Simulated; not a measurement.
System: MnO2 (model structure).

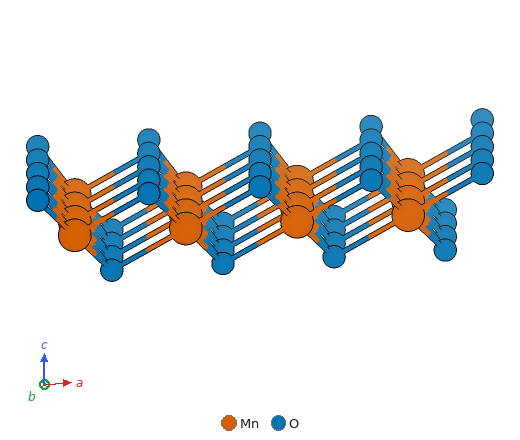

The structure (manganese orange, oxygen blue). Bonds to atoms that aren't drawn are left out. 4×4×1 cells are drawn. Some periodic images of atoms are drawn too.

The cell holds 3 atoms: 1 Mn and 2 O. Cell: a = 2.919 Å, b = 2.919 Å, c = 16.900 Å, α = 90.0°, β = 90.0°, γ = 60.0°. All S replaced by O in a single layer of MnS2. Vacuum lies along c.

```
Mn O
1.0
     2.91913    0.00000    0.00000
     1.45957    2.52804    0.00000
     0.00000    0.00000   16.90000
Mn O
1 2
Cartesian
  1.4596 0.8427 8.4500
  0.0000 0.0000 9.4022
  2.9191 1.6854 7.4978
```

Level of theory: DFT, PBE+U, plane-wave PAW, default files, scalar-relativistic, independent-particle optical response without local fields. Run with response mesh 18×18×1, line width 0.1 eV, cutoff 420 eV, Gaussian occupations, smearing width 0.02 eV, geometry relaxed, collinear spin, starting moments 4 0 0 μB. The run is spin-polarised. Values taken over the cell's volume include its vacuum. Excitons and phonon-assisted transitions are missing, and so are local fields.

**Question.** Predict the Im polarisability per area against photon energy.

Light drives vertical transitions, so the absorption sets in only above the least direct gap, 2.07 eV, apart from the broadening. Distinct peaks of the Im polarisability per area, E ∥ x or y stand at 2.15, 2.70, 3.50, 4.85 and 16.55 eV; the one at 2.7 eV is strongest. It passes 3 % of its top at 1.95 eV.

The Im polarisability per area, E ∥ x or y has structure finer than the step of the table below, so its rows give means over 1 eV, whole bins alone (the curve runs from 0 to 20 eV). Peaks (eV: height): 2.1: 4.79, 2.7: 7.10, 3.5: 5.40, 4.8: 4.35, 16.6: 1.28.

Table of Im polarisability per area, E ∥ x or y by photon energy; means over each step:

| photon energy (eV) | Im polarisability per area, E ∥ x or y (Å) |
| --- | --- |
| 1 | 0 |
| 2 | 1.60 |
| 3 | 5.00 |
| 4 | 2.95 |
| 5 | 2.93 |
| 6 | 2.33 |
| 7 | 1.38 |
| 8 | 0.913 |
| 9 | 0.369 |
| 10 | 0.166 |
| 11 | 0.189 |
| 12 | 0.225 |
| 13 | 0.253 |
| 14 | 0.300 |
| 15 | 0.435 |
| 16 | 0.706 |
| 17 | 0.814 |
| 18 | 0.681 |
| 19 | 0.605 |

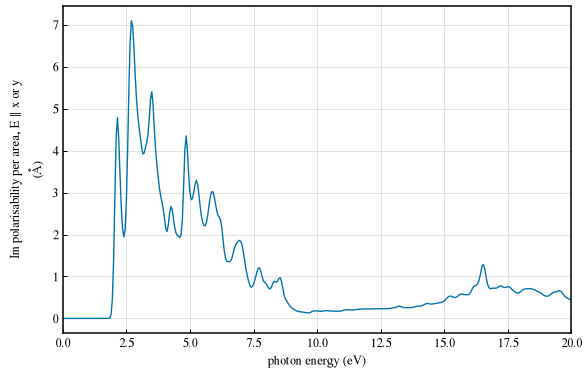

Im polarisability per area, E ∥ x or y against photon energy.

Run time: 22 s on 4 threads of Intel Xeon 6975P-C (Granite Rapids), shared host (SCF and optical response, PBE+U, spin-polarised, MnO2, 3 atoms, k-mesh 10×10×1, cutoff 420 eV, dense mesh 18×18×1).

[Logs are printed without paths, hosts, clocks, repeated set-up lines and the standing remarks that a program may print on its own settings, such as how far it seeks lower states.]

[Hosts, paths, dates, database ids (printed as entryN), source tags and the programs' standing remarks are cut or masked in the printed files.]
